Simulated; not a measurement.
**Molecular dynamics, with input and output: C₃H₁₀Si₂ (part 1 of 2)**

The run: molecular dynamics of C₃H₁₀Si₂, SMILES C=C([SiH3])[SiH2]C. Method and program: RKS PBE-d3bj/6-31G*.

The geometry comes from this level: PBE0-D4/def2-TZVP. Figures and captions count atoms from 1; the log counts them from 0 in places.

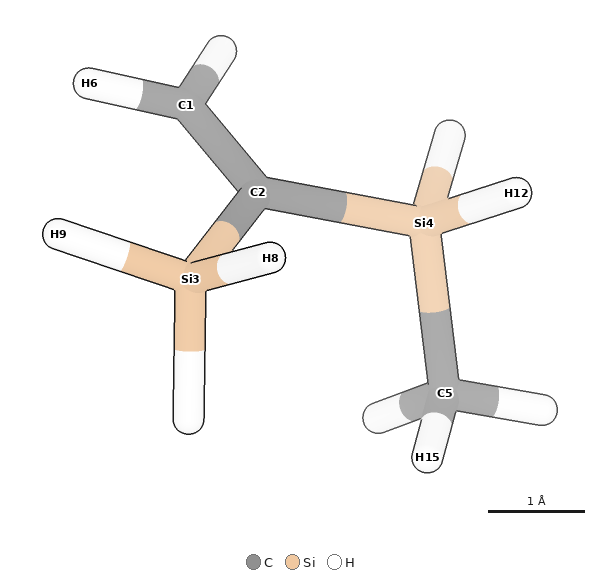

**Figure 1.** The structure as given in the input (stick view, seen at a tilt; atoms are numbered from 1 in the order of the input). Bond lengths as drawn: C–C 1.34 Å, C–H 1.09 Å, C–Si 1.86 to 1.87 Å and H–Si 1.49 Å.

## Input
```yaml
crystal:
  periodic: [false, false, false]
  atoms:
    - {symbol: C, position_ang: [-0.109049, 1.043461, 1.828750]}
    - {symbol: C, position_ang: [-0.359766, 0.298025, 0.747147]}
    - {symbol: Si, position_ang: [-1.951805, 0.561138, -0.186437]}
    - {symbol: Si, position_ang: [0.889769, -0.979176, 0.198805]}
    - {symbol: C, position_ang: [1.505394, -0.630648, -1.532626]}
    - {symbol: H, position_ang: [-0.800940, 1.803747, 2.188941]}
    - {symbol: H, position_ang: [0.803347, 0.928913, 2.412670]}
    - {symbol: H, position_ang: [-2.745134, -0.697373, -0.236623]}
    - {symbol: H, position_ang: [-2.752330, 1.624919, 0.478404]}
    - {symbol: H, position_ang: [-1.676676, 0.965717, -1.593124]}
    - {symbol: H, position_ang: [2.018992, -0.963586, 1.171970]}
    - {symbol: H, position_ang: [0.257254, -2.328947, 0.228295]}
    - {symbol: H, position_ang: [1.974626, 0.354498, -1.586298]}
    - {symbol: H, position_ang: [2.241459, -1.377873, -1.838640]}
    - {symbol: H, position_ang: [0.683158, -0.653614, -2.252036]}
basis:
  gaussian: {orbitals: "6-31G*"}
hamiltonian: {xc: {name: PBE}, dispersion: d3bj}
md: {timestep: 1 fs, n_steps: 50, ensemble: nvt_langevin, temperature: 500, initial_velocities: maxwell_boltzmann, friction: 0.01, seed: 344}
```

Launched with:
```bash
dft run in.yaml --threads 4 --pin off --events-out ev --progress --plain --max-ram 10444MiB
```

## Log
```
Functional definition: PBE
  name "PBE"
  cite "Perdew, Burke & Ernzerhof, Phys. Rev. Lett. 77, 3865 (1996) doi:10.1103/PhysRevLett.77.3865"
  parent pbe
  parameter kappa = 0.804
  parameter beta = 0.06672455060314922
  exchange = pbe_x(kappa = kappa, mu = beta*pi^2/3)
  correlation = pbe_c(beta = beta)
1353 factors; their error is unknown
mean field evaluation 1: about -19003.9224 eV, gradient 6.6e1 eV
mean field evaluation 2: about -18988.3317 eV, gradient 9.6e1 eV
mean field evaluation 4: about -19014.4177 eV, gradient 1.1e1 eV
mean field evaluation 8: about -19014.7497 eV, gradient 1.5e-1 eV
mean field evaluation 16: about -19014.6363 eV, gradient 1.8e-4 eV
mean field -19014.63630393 eV, -698.7749955861 hartree, gradient 3.1e-5 eV, S^2 0.000000; 0 other end points of the search recorded, 0 dependent functions left out
the calculation of the forces begins
reference -19014.63634297 eV, -698.7749970208 hartree; 28, 28 occupied and 75, 75 virtual orbitals, 1353 factors
md step     0: t =     0.00 fs  T =   466.7 K  F+E_penalty+E_count = -19015.00834381 eV  E_kin = 0.904820 eV  (29 SCF iters)
these checks for a lower state are left out or cut short: starts, cluster_reference, orbital_swaps, neighbouring_geometries, increment
1353 factors; their error is unknown
mean field -19014.57317052 eV, -698.7726754762 hartree, gradient 1.2e-5 eV, S^2 0.000000; 0 other end points of the search recorded, 0 dependent functions left out
the calculation of the forces begins
reference -19014.57320955 eV, -698.7726769102 hartree; 28, 28 occupied and 75, 75 virtual orbitals, 1353 factors
md step     1: t =     1.00 fs  T =   430.7 K  F+E_penalty+E_count = -19014.94533779 eV  E_kin = 0.835094 eV  (31 SCF iters, 3 dispersion substeps)
[... from here on the SCF iterations and repeated set-up lines of each step are left out, up to the last step ...]
md step     2: t =     2.00 fs  T =   370.4 K  F+E_penalty+E_count = -19014.81653309 eV  E_kin = 0.718119 eV  (31 SCF iters, 3 dispersion substeps)
md step     3: t =     3.00 fs  T =   322.1 K  F+E_penalty+E_count = -19014.68785433 eV  E_kin = 0.624498 eV  (31 SCF iters, 3 dispersion substeps)
md step     4: t =     4.00 fs  T =   271.9 K  F+E_penalty+E_count = -19014.60263835 eV  E_kin = 0.527225 eV  (30 SCF iters, 3 dispersion substeps)
md step     5: t =     5.00 fs  T =   270.1 K  F+E_penalty+E_count = -19014.55723598 eV  E_kin = 0.523742 eV  (31 SCF iters, 3 dispersion substeps)
md step     6: t =     6.00 fs  T =   265.7 K  F+E_penalty+E_count = -19014.54012144 eV  E_kin = 0.515219 eV  (30 SCF iters, 3 dispersion substeps)
md step     7: t =     7.00 fs  T =   289.0 K  F+E_penalty+E_count = -19014.53958759 eV  E_kin = 0.560353 eV  (31 SCF iters, 3 dispersion substeps)
md step     8: t =     8.00 fs  T =   307.6 K  F+E_penalty+E_count = -19014.55097726 eV  E_kin = 0.596474 eV  (31 SCF iters, 3 dispersion substeps)
md step     9: t =     9.00 fs  T =   303.8 K  F+E_penalty+E_count = -19014.55238156 eV  E_kin = 0.588966 eV  (31 SCF iters, 3 dispersion substeps)
md step    10: t =    10.00 fs  T =   312.0 K  F+E_penalty+E_count = -19014.52541851 eV  E_kin = 0.604976 eV  (31 SCF iters, 3 dispersion substeps)
md step    11: t =    11.00 fs  T =   291.5 K  F+E_penalty+E_count = -19014.47111562 eV  E_kin = 0.565135 eV  (31 SCF iters, 3 dispersion substeps)
md step    12: t =    12.00 fs  T =   252.7 K  F+E_penalty+E_count = -19014.43094822 eV  E_kin = 0.490024 eV  (31 SCF iters, 3 dispersion substeps)
md step    13: t =    13.00 fs  T =   272.9 K  F+E_penalty+E_count = -19014.47735898 eV  E_kin = 0.529034 eV  (32 SCF iters, 3 dispersion substeps)
md step    14: t =    14.00 fs  T =   336.1 K  F+E_penalty+E_count = -19014.59217165 eV  E_kin = 0.651579 eV  (32 SCF iters, 3 dispersion substeps)
md step    15: t =    15.00 fs  T =   409.0 K  F+E_penalty+E_count = -19014.68072362 eV  E_kin = 0.792973 eV  (31 SCF iters, 3 dispersion substeps)
md step    16: t =    16.00 fs  T =   381.5 K  F+E_penalty+E_count = -19014.67359666 eV  E_kin = 0.739609 eV  (31 SCF iters, 3 dispersion substeps)
md step    17: t =    17.00 fs  T =   355.2 K  F+E_penalty+E_count = -19014.60319933 eV  E_kin = 0.688683 eV  (31 SCF iters, 3 dispersion substeps)
md step    18: t =    18.00 fs  T =   332.9 K  F+E_penalty+E_count = -19014.55280742 eV  E_kin = 0.645379 eV  (30 SCF iters, 3 dispersion substeps)
md step    19: t =    19.00 fs  T =   370.0 K  F+E_penalty+E_count = -19014.56987649 eV  E_kin = 0.717325 eV  (31 SCF iters, 3 dispersion substeps)
md step    20: t =    20.00 fs  T =   359.0 K  F+E_penalty+E_count = -19014.62433266 eV  E_kin = 0.696147 eV  (31 SCF iters, 3 dispersion substeps)
md step    21: t =    21.00 fs  T =   350.7 K  F+E_penalty+E_count = -19014.66203596 eV  E_kin = 0.679929 eV  (30 SCF iters, 3 dispersion substeps)
md step    22: t =    22.00 fs  T =   346.3 K  F+E_penalty+E_count = -19014.66548779 eV  E_kin = 0.671475 eV  (31 SCF iters, 3 dispersion substeps)
md step    23: t =    23.00 fs  T =   348.6 K  F+E_penalty+E_count = -19014.64170840 eV  E_kin = 0.675978 eV  (31 SCF iters, 3 dispersion substeps)
md step    24: t =    24.00 fs  T =   328.6 K  F+E_penalty+E_count = -19014.60276554 eV  E_kin = 0.637116 eV  (31 SCF iters, 3 dispersion substeps)
md step    25: t =    25.00 fs  T =   315.1 K  F+E_penalty+E_count = -19014.54969948 eV  E_kin = 0.611020 eV  (31 SCF iters, 3 dispersion substeps)
md step    26: t =    26.00 fs  T =   268.1 K  F+E_penalty+E_count = -19014.46007813 eV  E_kin = 0.519878 eV  (32 SCF iters, 3 dispersion substeps)
md step    27: t =    27.00 fs  T =   225.3 K  F+E_penalty+E_count = -19014.36472416 eV  E_kin = 0.436794 eV  (32 SCF iters, 3 dispersion substeps)
md step    28: t =    28.00 fs  T =   214.1 K  F+E_penalty+E_count = -19014.32017552 eV  E_kin = 0.415174 eV  (30 SCF iters, 3 dispersion substeps)
md step    29: t =    29.00 fs  T =   243.0 K  F+E_penalty+E_count = -19014.36512149 eV  E_kin = 0.471196 eV  (30 SCF iters, 3 dispersion substeps)
md step    30: t =    30.00 fs  T =   311.3 K  F+E_penalty+E_count = -19014.47989680 eV  E_kin = 0.603628 eV  (31 SCF iters, 3 dispersion substeps)
md step    31: t =    31.00 fs  T =   370.9 K  F+E_penalty+E_count = -19014.57548821 eV  E_kin = 0.719118 eV  (31 SCF iters, 3 dispersion substeps)
md step    32: t =    32.00 fs  T =   384.9 K  F+E_penalty+E_count = -19014.58774284 eV  E_kin = 0.746258 eV  (31 SCF iters, 3 dispersion substeps)
md step    33: t =    33.00 fs  T =   364.7 K  F+E_penalty+E_count = -19014.53467926 eV  E_kin = 0.707048 eV  (31 SCF iters, 3 dispersion substeps)
md step    34: t =    34.00 fs  T =   338.0 K  F+E_penalty+E_count = -19014.49076594 eV  E_kin = 0.655341 eV  (31 SCF iters, 3 dispersion substeps)
md step    35: t =    35.00 fs  T =   363.8 K  F+E_penalty+E_count = -19014.51085378 eV  E_kin = 0.705464 eV  (31 SCF iters, 3 dispersion substeps)
md step    36: t =    36.00 fs  T =   382.1 K  F+E_penalty+E_count = -19014.57171543 eV  E_kin = 0.740839 eV  (31 SCF iters, 3 dispersion substeps)
md step    37: t =    37.00 fs  T =   396.4 K  F+E_penalty+E_count = -19014.60668140 eV  E_kin = 0.768490 eV  (31 SCF iters, 3 dispersion substeps)
md step    38: t =    38.00 fs  T =   352.4 K  F+E_penalty+E_count = -19014.58456175 eV  E_kin = 0.683274 eV  (30 SCF iters, 3 dispersion substeps)
md step    39: t =    39.00 fs  T =   336.0 K  F+E_penalty+E_count = -19014.51548082 eV  E_kin = 0.651437 eV  (31 SCF iters, 3 dispersion substeps)
md step    40: t =    40.00 fs  T =   282.0 K  F+E_penalty+E_count = -19014.43216643 eV  E_kin = 0.546839 eV  (31 SCF iters, 3 dispersion substeps)
md step    41: t =    41.00 fs  T =   257.4 K  F+E_penalty+E_count = -19014.39000068 eV  E_kin = 0.499108 eV  (31 SCF iters, 3 dispersion substeps)
md step    42: t =    42.00 fs  T =   259.5 K  F+E_penalty+E_count = -19014.38212429 eV  E_kin = 0.503093 eV  (30 SCF iters, 3 dispersion substeps)
md step    43: t =    43.00 fs  T =   258.9 K  F+E_penalty+E_count = -19014.37849910 eV  E_kin = 0.502012 eV  (30 SCF iters, 3 dispersion substeps)
md step    44: t =    44.00 fs  T =   270.8 K  F+E_penalty+E_count = -19014.38942879 eV  E_kin = 0.525061 eV  (31 SCF iters, 3 dispersion substeps)
md step    45: t =    45.00 fs  T =   292.2 K  F+E_penalty+E_count = -19014.42570344 eV  E_kin = 0.566605 eV  (31 SCF iters, 3 dispersion substeps)
md step    46: t =    46.00 fs  T =   297.8 K  F+E_penalty+E_count = -19014.46589336 eV  E_kin = 0.577370 eV  (31 SCF iters, 3 dispersion substeps)
md step    47: t =    47.00 fs  T =   310.7 K  F+E_penalty+E_count = -19014.46489501 eV  E_kin = 0.602487 eV  (30 SCF iters, 3 dispersion substeps)
md step    48: t =    48.00 fs  T =   319.2 K  F+E_penalty+E_count = -19014.41012087 eV  E_kin = 0.618889 eV  (31 SCF iters, 3 dispersion substeps)
md step    49: t =    49.00 fs  T =   276.2 K  F+E_penalty+E_count = -19014.34010852 eV  E_kin = 0.535495 eV  (31 SCF iters, 3 dispersion substeps)
these checks for a lower state are left out or cut short: starts, cluster_reference, orbital_swaps, neighbouring_geometries, increment
1353 factors; their error is unknown
mean field -19013.92654046 eV, -698.7489122595 hartree, gradient 1.5e-5 eV, S^2 0.000000; 0 other end points of the search recorded, 0 dependent functions left out
the calculation of the forces begins
reference -19013.92657923 eV, -698.7489136844 hartree; 28, 28 occupied and 75, 75 virtual orbitals, 1353 factors
1353 factors; their error is unknown
mean field evaluation 416: about -19013.5044 eV, gradient 1.4e1 eV
mean field -19013.92654046 eV, -698.7489122595 hartree, gradient 1.8e-5 eV, S^2 0.000000; 1 other end points of the search recorded, 0 dependent functions left out
the calculation of the forces begins
reference -19013.92657923 eV, -698.7489136844 hartree; 28, 28 occupied and 75, 75 virtual orbitals, 1353 factors
md step    50: t =    50.00 fs  T =   280.3 K  F+E_penalty+E_count = -19014.30688481 eV  E_kin = 0.543468 eV  (30 SCF iters, 3 dispersion substeps)
```

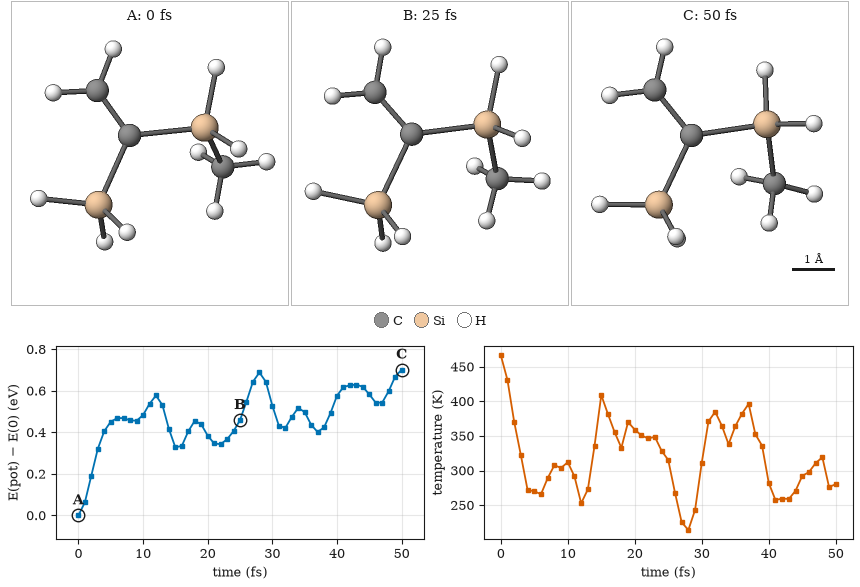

**Figure 2.** Frames of the molecular dynamics (ball-and-stick, seen at an oblique angle) above the curves, on which the letters mark them. The trajectory kept here has 51 frames over 50 fs. The temperature starts at 467 K, ranges from 214 to 467 K and averages 307 K over the second half. The potential energy ends 0.701 eV above its first value. After an unweighted best fit of the last frame on the first, the root-mean-square displacement is 0.45 Å.

Cost: the run behind this (15 atoms in its input) needed 65 s on 4 threads of Arm Neoverse V2. The host was shared, so the time is rough. The program was a development build.
